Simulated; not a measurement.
# C_Si (site 1) in SiC (P6_3mc), charge 0, part 2 of 2

How does the lattice of SiC (P6_3mc) respond to C_Si (site 1) at charge 0, and which states lie at the filling edge? The model is a cell of 108 host atoms with 1 Si taken out and 1 C put in.

Plane-wave PAW DFT, r2SCAN; relaxation and single points of a defect supercell.

So far. Step 2 (Geometry, r2SCAN): Among the atoms that came to bonding distance: C59–C101 1.69 Å (from 1.89); C71–C101 1.69 Å (from 1.89); C104–C101 1.69 Å (from 1.89).

## (3) Single point on the relaxed structure

Level of this step: plane-wave PAW DFT, r2SCAN; single point of a neutral defect supercell on the structure relaxed with r2SCAN; PAW set soft_1.

Defect states can disperse in a cell of this size, so the energy is taken again at a 2×2×2 shifted mesh, on the relaxed structure. This run also reports how far each state near the gap is spread.

The sampling is now a 2×2×2 shifted mesh.

Contents of q0.point/input.yaml:

```yaml
crystal:
  checkpoint: "../q0.relax.run"
  host: checkpoint
basis:
  ecutwfc: 500
  xc_grid: 2
hamiltonian:
  xc: r2scan
  pseudopotentials: { kind: paw, paw: { folder: soft_1 } }
kpoints:
  mp_grid: { grid: [2, 2, 2], shift: [0.5, 0.5, 0.5] }
scf:
  occupations: { method: fermi_dirac, width: 0.01 }
  max_iter: 60
output:
  forces: true
  eigenvalues: true
  charged_corrections:
    epsilon: [7.09, 7.09, 7.35]
    static_epsilon: [10.43, 10.43, 10.95]
    defect_position: [0.666667, 0.666667, 0.499722]
  eigenstates: { localisation: true }
  populations: true
  band_densities: [{ bands: [v1, v1] }, { bands: [c1, c1] }]
  write_density: true
  write_potential: true
  volumetric_format: npy
  elf: true
checkpoint:
  read: "../q0.relax.run"
  write: "../q0.point.run"
  compress: false
  write_wavefunctions: false
  write_every: 100000
```

Run with:

```sh
$ dft run input.yaml --threads 4 --pin off --max-ram 15073MiB --backend cpu --events-out ev --progress --plain --runs-dir out
```

Numbers of over 12 decimals in the logs are rounded to 6 here.

The log of the run:

```text
[...]
crystal.checkpoint: the structure is that of <dir>, a `relax` run, at its step 6: its result, under r2scan at a charge of 0 e; 108 atoms read, 0 with a starting moment; crystal.structure_sha256 for this input is
[...]
Crystal: 108 atoms, lattice volume = 1116.095 Å³
Basis set: ecut = 500 eV, 28399 PW (Γ), exchange–correlation on 144×144×240 points (8 copies of the dense FFT grid, shifted against one another)
Bands: 324, of which v1, the nominal top of the filled ones, is band 216 counted from 1 (215 counted from 0)
Symmetry: 1 space group operations
[...]
k-points: 4 of 8 (time reversal used)
[...]
SCF iter   6: F=-47740.510638 eV  HF=-47740.510638 eV  |F-HF|=9.23e-9  |Δ(HF+E_count)|=   2.75e-7  Δρ=2.82e-6  dr2=7.30e-8  dr2_τ=4.97e-9  ethr=2.31e-11  ⟨swp⟩=12.0  Hψ=9900  notcnv=0
SCF 1 converged in 6 iterations: F = -47740.510638 eV  dr2 = 7.30e-8
[...]
SCF converged after 6 iterations
Free energy (F): -47740.510638 eV
[...]
Internal energy: -47740.510638 eV  (E = F + TS)
E sigma→0 (E₀):  -47740.510638 eV
Fermi energy:    10.650565 eV
[...]
--- Forces (eV/Å), atoms counted from 1 ---
  atom   1  Si     0.04202904    -0.02207222     0.03240439
  atom   2  Si    -0.03622215     0.02245534     0.02955611
  [... 26 atoms left out ...]
  atom  29  Si     0.04511236    -0.01621649     0.02590877
  [... 20 atoms left out ...]
  atom  50  Si    -0.04732044     0.00885329     0.04107402
  [... 8 atoms left out ...]
  atom  59  C     -0.09853360    -0.04751034    -0.03949241
  [... 2 atoms left out ...]
  atom  62  Si    -0.04361869     0.02668813     0.03469517
  [... 8 atoms left out ...]
  atom  71  C     -0.00974244     0.00451679    -0.01891769
  [... 26 atoms left out ...]
  atom  98  Si    -0.02908420     0.04021222     0.03828962
  atom  99  Si     0.03831147    -0.02221186     0.03642439
  [... 1 atom left out ...]
  atom 101  C      0.04608463    -0.02717308     0.03148929
  [... 2 atoms left out ...]
  atom 104  C      0.05251246    -0.03454617    -0.01286774
  [... 2 atoms left out ...]
  atom 107  C     -0.00851348     0.10273228    -0.03535132
  [... 1 atom left out ...]
  max |Σ_I F_I| component: 5.70e-2 eV/Å
--- Band table (eV) ---
[...]
[... further k-points left out ...]
--- Löwdin populations: 108 sites ---
  site symbol       q [e]
     0     Si      2.9338
     1     Si      2.9299
  [... 26 atoms left out ...]
    28     Si      2.9723
  [... 20 atoms left out ...]
    49     Si      2.9547
  [... 8 atoms left out ...]
    58      C      4.6971
  [... 2 atoms left out ...]
    61     Si      2.9551
  [... 8 atoms left out ...]
    70      C      4.6970
  [... 26 atoms left out ...]
    97     Si      2.9546
    98     Si      2.9707
  [... 1 atom left out ...]
   100      C      3.8956
  [... 2 atoms left out ...]
   103      C      4.7138
  [... 2 atoms left out ...]
   106      C      4.6971
  [... 1 atom left out ...]
  spilling = 0.010001 (of n_electrons = 432.000000)
--- Band densities, each state counted as filled ---
  window                                       electrons  max residual (eV)  cut levels
  bands: [v1, v1]                               2.000000             3.3e-9           0
  bands: [c1, c1]                               2.000000             2.7e-4           0
```

The job ended after 3.2 min (4 threads of Arm Neoverse V2, shared host; peak memory 7.9 GiB; 13 min of CPU time).

In the SCF lines HF is the Harris–Foulkes energy and dr2 the Hartree energy of the density residual, in eV; the loop may stop once dr2 is under the threshold and the program's other checks hold. Hψ counts applications of the Hamiltonian.

Under r2SCAN at a 2×2×2 shifted mesh the largest force component on this structure is 0.10 eV/Å, so it isn't at rest in these settings.

From eigenstates.tsv, first k-point; energies on the run's zero. The participation number counts the atoms that a state is spread over, of 108; bands count from 0.

| spin | band | energy (eV) | occupation | participation | largest share on | share |
| --- | --- | --- | --- | --- | --- | --- |
| both | 210 | 8.602 | 2.00 | 76.1 | C10 | 0.03 |
| both | 211 | 8.749 | 2.00 | 71.9 | C7 | 0.03 |
| both | 212 | 8.858 | 2.00 | 75.2 | C31 | 0.02 |
| both | 213 | 8.871 | 2.00 | 70.9 | C105 | 0.03 |
| both | 214 | 8.964 | 2.00 | 78.8 | C107 | 0.03 |
| both | 215 | 9.092 | 2.00 | 82.0 | C107 | 0.02 |
| both | 216 | 12.178 | 0.00 | 99.9 | Si28 | 0.02 |
| both | 217 | 12.197 | 0.00 | 100.3 | Si4 | 0.02 |
| both | 218 | 12.435 | 0.00 | 95.9 | Si40 | 0.02 |
| both | 219 | 12.483 | 0.00 | 92.4 | Si75 | 0.02 |
| both | 220 | 12.745 | 0.00 | 104.8 | Si64 | 0.01 |

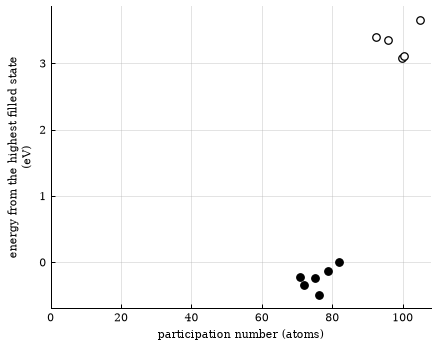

States next to the filling edge at the first k-point: energy against spread. Filled marks are occupied, open marks empty.

Under r2SCAN at the first k-point of a 2×2×2 shifted mesh, the highest filled state is spread over 82 of 108 atoms, and the lowest empty one, 3.09 eV above it, is spread over 100 of 108 atoms.

Löwdin populations of the atoms near the centre, and their excess over far atoms of the same element, which can also hold differences between inequivalent host sites (the log counts sites from 0):

| atom | distance from the centre (Å) | electrons | excess |
| --- | --- | --- | --- |
| C101 | 0.01 | 3.896 | -1.080 |
| C107 | 1.69 | 4.697 | -0.278 |
| C104 | 1.69 | 4.714 | -0.262 |
| C59 | 1.69 | 4.697 | -0.278 |
| C71 | 1.70 | 4.697 | -0.278 |
| Si98 | 3.02 | 2.955 | 0.010 |
| Si50 | 3.03 | 2.955 | 0.010 |
| Si99 | 3.03 | 2.971 | 0.026 |

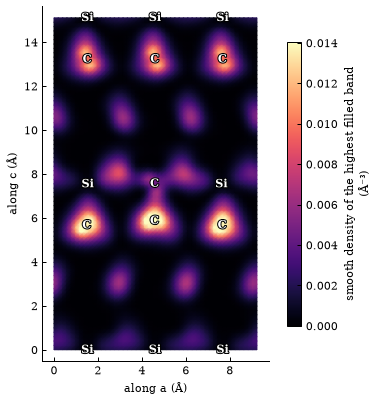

Smooth density of the highest filled band in the ac plane at fractional y = 0.667, through the centre, with atoms of Si and C within 0.45 Å of it.

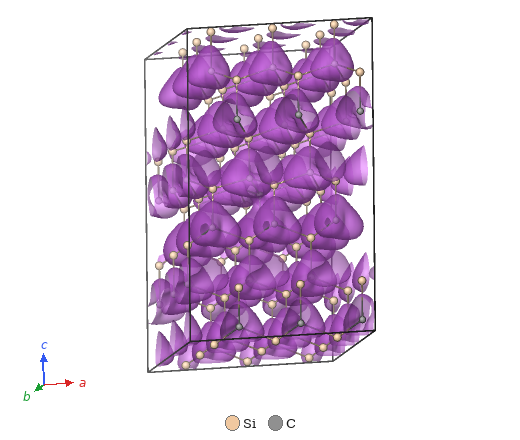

Surface of smooth density of the highest filled band = 0.0027 Å⁻³, which holds about 70 % of the integral of its size.

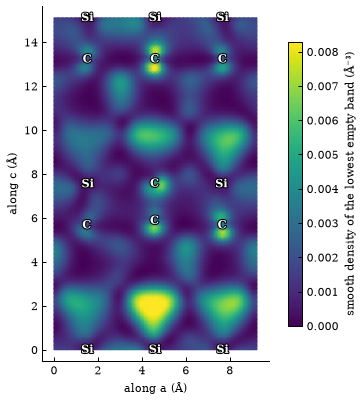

Smooth density of the lowest empty band in the ac plane at fractional y = 0.667, through the centre, with atoms of Si and C within 0.45 Å of it.

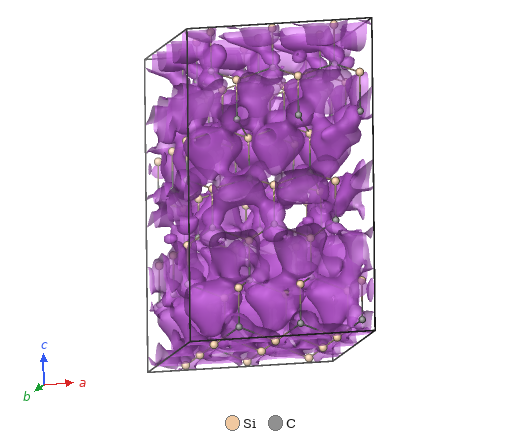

Surface of smooth density of the lowest empty band = 0.0018 Å⁻³, which holds about 70 % of the integral of its size.

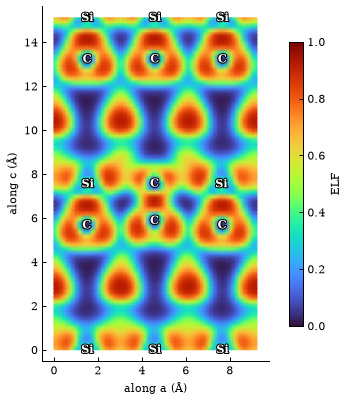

ELF in the ac plane at fractional y = 0.667, through the centre, with atoms of Si and C within 0.45 Å of it. It is the smooth field of the valence electrons, not physical close to the nuclei.

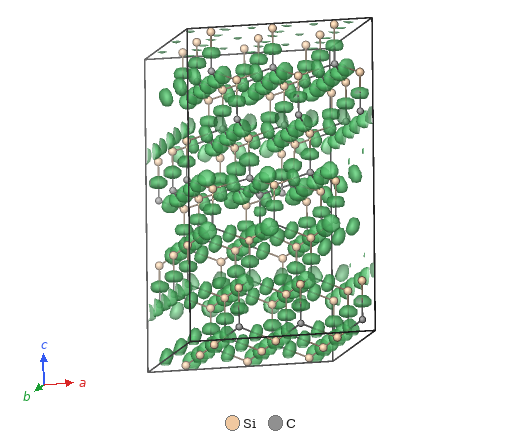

Surface of ELF = 0.85.

## (4) Outcome

```yaml
charge: 0
total_moment: none, the run has no spin polarisation
energy_gained_in_the_first_finished_relaxation_of_this_state_as_set_up: 4.55 eV, from the randomly displaced start
largest_displacement_from_the_ideal_sites: 0.20 Å
neighbours_of_c101: C 1.69, C 1.69, C 1.69, C 1.69, Si 3.03, Si 3.03, Si 3.03, Si 3.03, Si 3.03, Si 3.03, Si 3.04, Si 3.04, Si 3.04, Si 3.04 Å
move_of_c101_off_its_site: 0.01 Å
highest_filled_state_at_the_first_k_point: spread over 82 of 108 atoms
lowest_empty_state_at_the_first_k_point: 3.09 eV above it, spread over 100 of 108 atoms
```

At charge 0 the cell relaxes by 4.55 eV from its start (a figure that depends in part on that start) in its first finished relaxation; after the last one (r2SCAN) atoms stand up to 0.20 Å from the ideal sites; at the first k-point the highest filled state is spread over 82 of 108 atoms and the lowest empty one lies 3.09 eV above it. place-levels (r2SCAN) holds charge 0 at 0 μB, and puts (+1/0) at 0.00 eV (with band filling) and (0/−1) at 2.40 eV (with band filling) above the valence top, with a gap of 2.37 eV. The energy fell by 4.548 eV from the randomly displaced start; against the sites as typed, C104 ends farthest off, by 0.20 Å, once the mean shift is taken out. Limits: r2SCAN makes the gap too small and tends to spread out bound carriers; force components of up to 0.10 eV/Å remain in a run at the final settings.

[Logs are printed without paths, hosts, clocks, repeated set-up lines and the standing remarks that a program may print on its own settings, such as how far it seeks lower states.]

[Hosts, paths, dates, database ids (printed as entryN), source tags and the programs' standing remarks are cut or masked in the printed files.]

[A defect's name tells the site on which it was built; relaxed atoms can leave that site.]

[For some hosts the program warned that the k-mesh of the response run may be too coarse for force constants and the static dielectric constant; such warnings are not shown here.]
